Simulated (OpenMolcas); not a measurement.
**Multiconfigurational calculation, with input and output: Cr⁴⁺**

System: Cr⁴⁺, among 4 point charges of −1.5 e at 1.9 Å, tetrahedron (Td), whose field is part of the energies.
Method: state-averaged CASSCF, active space 2 electrons in the shell 3d, basis ANO-RCC-VDZP, DKH2 scalar Hamiltonian, spin-orbit coupling by RASSI with atomic mean-field integrals (OpenMolcas).

## The input
```
&GATEWAY
Coord
1

Cr 0.0 0.0 0.0
Basis=ANO-RCC-VDZP
Group=NoSym
NoMove
AngMom=0.0 0.0 0.0
AMFI
XField
4 Angstrom 0
1.096966 1.096966 1.096966 -1.500000
1.096966 -1.096966 -1.096966 -1.500000
-1.096966 1.096966 -1.096966 -1.500000
-1.096966 -1.096966 1.096966 -1.500000
&SEWARD
&RASSCF
FileOrb=start.orb
Symmetry=1
Spin=3
nActEl=2 0 0
Inactive=9
Ras2=5
CIRoot=10 10 1
SDav=10
CIMx=300
Iter=120 100
PrWF=0.3
OrbListing=Nothing
MaxOrb=0
>>> COPY $Project.JobIph JOB001
&RASSCF
FileOrb=start.orb
Symmetry=1
Spin=1
nActEl=2 0 0
Inactive=9
Ras2=5
CIRoot=15 15 1
SDav=15
CIMx=300
Iter=120 100
PrWF=0.3
OrbListing=Nothing
MaxOrb=0
>>> COPY $Project.JobIph JOB002
&RASSI
NrOfJobIphs=2 10 15
1 2 3 4 5 6 7 8 9 10
1 2 3 4 5 6 7 8 9 10 11 12 13 14 15
IphNames
JOB001
JOB002
EJob
SpinOrbit
DIPRint=1.0
SOCoupling=1000.0
Subsets=2
Property=9
'ANGMOM' 1 'ANGMOM' 2 'ANGMOM' 3 'MLTPL  1' 1 'MLTPL  1' 2 'MLTPL  1' 3
'AMFI' 1 'AMFI' 2 'AMFI' 3
SOProperty=3
'ANGMOM' 1 'ANGMOM' 2 'ANGMOM' 3
```

The file start.orb holds starting orbitals from an earlier step. A driver script formed the levels outside the program, from RASSI's spin-orbit matrix and the active-space energies, averaged over the components of each term or state.

Hardware: 1 CPU thread, shared host.

Command:
```bash
OMP_NUM_THREADS=1 MOLCAS_MEM=1689 MOLCAS_PROJECT=a pymolcas a.inp > a.log  # once for each step of the input, in one work folder
```

## Log (extracts)
```
--- SEWARD ---
Basis set label: CR.ANO-RCC...5S4P2D1F.

      Electronic valence basis set:
      ------------------
      Associated Effective Charge  24.000000 au
      Associated Actual Charge     24.000000 au
      Nuclear Model: Point charge

      Shell  nPrim  nBasis  Cartesian Spherical Contaminant
         s      21       5        X
         p      15       4        X
         d      10       2                 X
         f       6       1                 X
                  Relativistic Douglas-Kroll-Hess integrals:
                    - DKH order of Hamiltonian: 2
                    - DKH order of Properties : 0
                  Atomic mean-field integrals
--- RASSCF ---
Wave function specifications:
      -----------------------------

      Number of closed shell electrons          18
      Number of electrons in active shells       2
      Max number of holes in RAS1 space          0
      Max nr of electrons in RAS3 space          0
      Number of inactive orbitals                9
      Number of active orbitals                  5
      Number of secondary orbitals              20
      Spin quantum number                      1.0
      State symmetry                             1
Orbital specifications:
      -----------------------

      Symmetry species                           1
                                                 a
      Frozen orbitals                            0
      Inactive orbitals                          9
      Active orbitals                            5
      RAS1 orbitals                              0
      RAS2 orbitals                              5
      RAS3 orbitals                              0
      Secondary orbitals                        20
      Deleted orbitals                           0
      Number of basis functions                 34
      Number of CSFs                            10
      Number of root(s) required                10
      Iter CI   SX   CI       RASSCF       Energy    max ROT     max BLB   max BLB  Level Ln srch  Step   QN
          iter iter root      energy       change     param      element    value   shift minimum  type update
 Nr of preliminary CI iterations:   1
      Total energies have been shifted. Add                -1000.00 au
        1   1    7    0   -52.21023714    0.00E+00  -2.89E-01*   7  20 1 -5.94E-01*  0.00   0.00    SX    NO
        2   1    7    0   -52.64563917   -4.35E-01*  3.25E-02    9  22 1  1.77E-01*  0.03   0.00    SX    NO
        3   1    6    0   -52.65694366   -1.13E-02* -2.49E-02    7  20 1 -2.92E-02*  0.00   0.00    SX    NO
        4   1    6    0   -52.65803079   -1.09E-03* -1.04E-02    9  22 1  1.54E-02*  0.00   0.00    SX    NO
        5   1    6    0   -52.65823710   -2.06E-04* -4.19E-03    7  20 1 -6.75E-03*  0.00   0.66    QN   YES
        6   1    5    0   -52.65830883   -7.17E-05* -5.71E-04    9  22 1 -3.76E-04*  0.00   1.02    QN   YES
        7   1    5    0   -52.65830912   -2.87E-07*  2.23E-04    8  21 1  1.77E-04*  0.00   0.66    QN   YES
        8   1    3    0   -52.65830923   -1.07E-07* -4.27E-06    9  10 1  1.66E-05   0.00   1.01    QN   YES
        9   1    3    0   -52.65830923   -2.88E-10  -1.91E-06    8  13 1  5.12E-06   0.00   1.48    QN   YES
      Convergence after  9 iterations
       10   1    3    0   -52.65830923   -3.41E-11  -1.91E-06    6  16 1 -5.68E-08   0.00   1.48    QN   YES
      Natural orbitals and occupation numbers for root  1
      sym 1:  -0.000000   1.000000   0.000000  -0.000000   1.000000
      Natural orbitals and occupation numbers for root  2
      sym 1:   0.992168   0.000000   0.007832   0.992168   0.007832
      Natural orbitals and occupation numbers for root  3
      sym 1:  -0.000000   0.987025   0.012975   0.012975   0.987025
::    RASSCF root number  1 Total energy:  -1052.69145563
::    RASSCF root number  2 Total energy:  -1052.68558658
::    RASSCF root number  3 Total energy:  -1052.68558658
::    RASSCF root number  4 Total energy:  -1052.68558658
::    RASSCF root number  5 Total energy:  -1052.68092940
::    RASSCF root number  6 Total energy:  -1052.68092940
::    RASSCF root number  7 Total energy:  -1052.68092940
::    RASSCF root number  8 Total energy:  -1052.59736290
::    RASSCF root number  9 Total energy:  -1052.59736290
::    RASSCF root number 10 Total energy:  -1052.59736290
--- RASSCF ---
Wave function specifications:
      -----------------------------

      Number of closed shell electrons          18
      Number of electrons in active shells       2
      Max number of holes in RAS1 space          0
      Max nr of electrons in RAS3 space          0
      Number of inactive orbitals                9
      Number of active orbitals                  5
      Number of secondary orbitals              20
      Spin quantum number                      0.0
      State symmetry                             1
Orbital specifications:
      -----------------------

      Symmetry species                           1
                                                 a
      Frozen orbitals                            0
      Inactive orbitals                          9
      Active orbitals                            5
      RAS1 orbitals                              0
      RAS2 orbitals                              5
      RAS3 orbitals                              0
      Secondary orbitals                        20
      Deleted orbitals                           0
      Number of basis functions                 34
      Number of CSFs                            15
      Number of root(s) required                15
      Iter CI   SX   CI       RASSCF       Energy    max ROT     max BLB   max BLB  Level Ln srch  Step   QN
          iter iter root      energy       change     param      element    value   shift minimum  type update
 Nr of preliminary CI iterations:   1
      Total energies have been shifted. Add                -1000.00 au
        1   1    5    0   -52.57338670    0.00E+00   1.77E-02   14  27 1 -8.48E-03*  0.00   0.00    SX    NO
        2   1    6    0   -52.57393284   -5.46E-04*  5.15E-03    9  21 1 -8.83E-03*  0.00   0.00    SX    NO
        3   1    6    0   -52.57399311   -6.03E-05* -2.36E-03    9  21 1  3.52E-03*  0.00   0.00    SX    NO
        4   1    5    0   -52.57400509   -1.20E-05*  1.03E-03    9  21 1 -1.58E-03*  0.00   0.00    SX    NO
        5   1    5    0   -52.57400772   -2.63E-06*  3.91E-04    9  21 1  7.14E-04*  0.00   0.67    QN   YES
        6   1    4    0   -52.57400852   -7.97E-07* -2.54E-05    9  21 1  1.60E-05   0.00   1.00    QN   YES
        7   1    4    0   -52.57400852   -7.51E-10   7.45E-06    9  21 1 -7.49E-06   0.00   0.70    QN   YES
      Convergence after  7 iterations
        8   1    4    0   -52.57400852   -1.77E-10   7.45E-06    7  11 1 -2.75E-07   0.00   0.70    QN   YES
      Natural orbitals and occupation numbers for root  1
      sym 1:   0.708373   0.261479   0.002850   0.318925   0.708373
      Natural orbitals and occupation numbers for root  2
      sym 1:   0.069911   0.708373   0.385986   0.127357   0.708373
      Natural orbitals and occupation numbers for root  3
      sym 1:   0.635411   0.397205   0.002533   0.356462   0.608388
::    RASSCF root number  1 Total energy:  -1052.61476385
::    RASSCF root number  2 Total energy:  -1052.61476385
::    RASSCF root number  3 Total energy:  -1052.61047255
::    RASSCF root number  4 Total energy:  -1052.61047255
::    RASSCF root number  5 Total energy:  -1052.61047255
::    RASSCF root number  6 Total energy:  -1052.57447386
::    RASSCF root number  7 Total energy:  -1052.57296266
::    RASSCF root number  8 Total energy:  -1052.57296266
::    RASSCF root number  9 Total energy:  -1052.57296266
::    RASSCF root number 10 Total energy:  -1052.57115543
::    RASSCF root number 11 Total energy:  -1052.57115543
::    RASSCF root number 12 Total energy:  -1052.56903383
::    RASSCF root number 13 Total energy:  -1052.56903383
::    RASSCF root number 14 Total energy:  -1052.56903383
::    RASSCF root number 15 Total energy:  -1052.40640822
--- RASSI ---
SPIN-FREE ENERGIES:
  (Shifted by EMIN (a.u.) =      -1052.6914556311)

 SF State       Relative EMIN(au)   Rel lowest level(eV)    D:o, cm**(-1)      L_eff

     1             0.0000000000        0.0000000000              0.0000         3.0
     2             0.0058690536        0.1597050846           1288.1084         3.0
     3             0.0058690536        0.1597050846           1288.1084         3.0
     4             0.0058690536        0.1597050846           1288.1084         3.0
     5             0.0105262268        0.2864332245           2310.2398         3.0
     6             0.0105262268        0.2864332245           2310.2398         3.0
     7             0.0105262268        0.2864332245           2310.2398         3.0
    11             0.0766917836        2.0868897454          16831.9009         2.1
    12             0.0766917836        2.0868897454          16831.9009         2.1
    13             0.0809830857        2.2036620237          17773.7329         2.0
    14             0.0809830857        2.2036620237          17773.7329         2.0
    15             0.0809830857        2.2036620237          17773.7329         2.0
    10             0.0940927277        2.5603935565          20650.9667         1.0
     8             0.0940927277        2.5603935565          20650.9667         1.0
     9             0.0940927277        2.5603935565          20650.9667         1.0
    16             0.1169817722        3.1832361874          25674.5313         4.0
    17             0.1184929752        3.2243581149          26006.2020         4.0
    18             0.1184929752        3.2243581149          26006.2020         4.0
    19             0.1184929752        3.2243581149          26006.2020         4.0
    20             0.1203001968        3.2735351203          26402.8413         4.0
    21             0.1203001968        3.2735351203          26402.8413         4.0
    22             0.1224217975        3.3312668174          26868.4789         4.0
    23             0.1224217975        3.3312668174          26868.4789         4.0
    24             0.1224217975        3.3312668174          26868.4789         4.0
    25             0.2850474091        7.7565351464          62560.6750         0.0
     Dipole printing threshold changed to   1.00000000E+00

++ Dipole transition strengths (spin-free states):
   -----------------------------------------------
     for osc. strength at least  1.00000000E+00

  ( Max oscillator strength is only    2.3846132813407307E-006 )
--
Eigenvalues of complex Hamiltonian:
   -----------------------------------
  (Shifted by EMIN (a.u.) =      -1052.6914556311)

 SO State       Relative EMIN(au)   Rel lowest level(eV)    D:o, cm**(-1)     J-value

     1            -0.0008271120        0.0000000000              0.0000         2.1
     2            -0.0008271120        0.0000000000              0.0000         2.2
     3            -0.0008271120        0.0000000000              0.0000         2.2
     4             0.0047191422        0.1509212664           1217.2621         2.0
     5             0.0047191422        0.1509212664           1217.2621         1.8
     6             0.0050958987        0.1611733330           1299.9506         2.4
     7             0.0056696899        0.1767869861           1425.8832         2.7
     8             0.0056696899        0.1767869861           1425.8832         2.5
     9             0.0056696899        0.1767869861           1425.8832         2.5
    10             0.0058678844        0.1821801328           1469.3819         2.8
    11             0.0058678844        0.1821801328           1469.3819         2.4
    12             0.0058678844        0.1821801329           1469.3819         2.4
    13             0.0099190489        0.2924179361           2358.5097         2.6
    14             0.0099190489        0.2924179361           2358.5097         2.6
    15             0.0099190489        0.2924179360           2358.5097         2.7
    16             0.0108023357        0.3164533928           2552.3687         2.7
    17             0.0108023357        0.3164533928           2552.3687         3.2
    18             0.0120492580        0.3503838767           2826.0366         3.5
    19             0.0120492580        0.3503838767           2826.0366         1.9
    20             0.0120492580        0.3503838767           2826.0366         3.5
    21             0.0128177889        0.3712966696           2994.7096         3.2
    22             0.0765221955        2.1047818826          16976.2108         1.3
    23             0.0765221955        2.1047818826          16976.2108         1.9
    24             0.0806963877        2.2183674396          17892.3401         1.8
    25             0.0806963877        2.2183674396          17892.3401         1.8
    26             0.0806963877        2.2183674396          17892.3401         1.1
    27             0.0924784546        2.5389738116          20478.2048         0.0
    28             0.0933221565        2.5619321093          20663.3760         0.6
    29             0.0933221565        2.5619321093          20663.3760         0.6
    30             0.0933221565        2.5619321093          20663.3760         1.0
    31             0.0951108088        2.6106038182          21055.9398         2.0
    32             0.0951108088        2.6106038182          21055.9398         1.0
    33             0.0952186850        2.6135392797          21079.6159         1.8
    34             0.0952186850        2.6135392797          21079.6159         1.8
    35             0.0952186850        2.6135392797          21079.6159         1.0
    36             0.1170047629        3.2063686604          25861.1073         3.2
    37             0.1185148393        3.2474599331          26192.5308         1.6
    38             0.1185148393        3.2474599331          26192.5308         3.7
    39             0.1185148393        3.2474599331          26192.5308         3.8
    40             0.1203255063        3.2967306912          26589.9262         3.0
    41             0.1203255063        3.2967306912          26589.9262         3.3
Weights of the five most important spin-orbit-free states for each spin-orbit state.

 SO State  Total energy (au)           Spin-free states, spin, and weights
 -------------------------------------------------------------------------------------------------------
    1        -0.000827       1 1.0  0.8800    3 1.0  0.0554    4 1.0  0.0428    2 1.0  0.0186    5 1.0  0.0010
    2        -0.000827       1 1.0  0.8800    4 1.0  0.0546    2 1.0  0.0537    3 1.0  0.0084    5 1.0  0.0014
    3        -0.000827       1 1.0  0.8800    3 1.0  0.0529    2 1.0  0.0445    4 1.0  0.0193    6 1.0  0.0013
    4         0.004719       4 1.0  0.4999    3 1.0  0.1364    7 1.0  0.1240    6 1.0  0.1204    2 1.0  0.1176
    5         0.004719       2 1.0  0.3850    3 1.0  0.3662    5 1.0  0.1627    6 1.0  0.0430    7 1.0  0.0394
    6         0.005096       2 1.0  0.3333    4 1.0  0.3333    3 1.0  0.3333    7 1.0  0.0000    5 1.0  0.0000
    7         0.005670       4 1.0  0.3791    3 1.0  0.3762    1 1.0  0.1140    5 1.0  0.0637    6 1.0  0.0489
    8         0.005670       4 1.0  0.3766    2 1.0  0.3763    1 1.0  0.1140    5 1.0  0.0620    7 1.0  0.0491
    9         0.005670       2 1.0  0.3791    3 1.0  0.3766    1 1.0  0.1140    7 1.0  0.0634    6 1.0  0.0622
   10         0.005868       4 1.0  0.4693    3 1.0  0.4671    5 1.0  0.0307    6 1.0  0.0231    7 1.0  0.0076
   11         0.005868       4 1.0  0.4691    2 1.0  0.4671    5 1.0  0.0300    7 1.0  0.0232    6 1.0  0.0082
   12         0.005868       2 1.0  0.4693    3 1.0  0.4691    7 1.0  0.0306    6 1.0  0.0301    5 1.0  0.0007
```

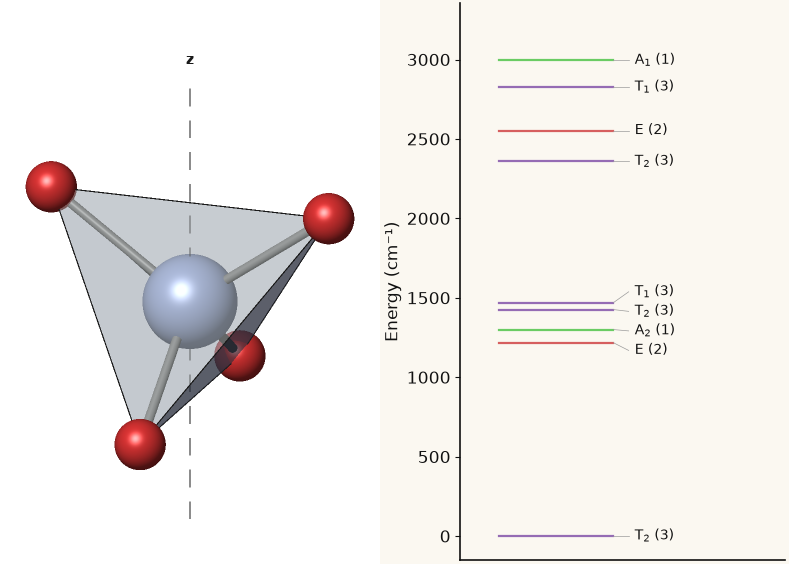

*Cr⁴⁺ (3d²) among 4 point charges of −1.5 e at 1.9 Å, arranged as: tetrahedron (Td), with its levels. Labels give the representation in O, Td, D4 or D3 as the site allows (double group for half-integer spin) where it could be assigned and, in brackets, the degeneracy; spin-free states, where drawn, share the zero of the spin-orbit levels.*

The ground level is T₂, 3-fold degenerate, 100 % from states of spin multiplicity 3. The next level lies at 1,220 cm⁻¹ (E).

## Summary

- outcome: converged
- energy of the lowest spin-free term: −1052.69146 hartree
- energy of the lowest spin-orbit level: −1052.69228 hartree
- largest spread among components of a term: 0.0 cm⁻¹
- wall time: 3.9 s

## Notes

Without dynamic correlation the splittings between terms come out too large, often by 20 to 50 %. Caveats: point charges lack covalency, field too small at true ligand charges.
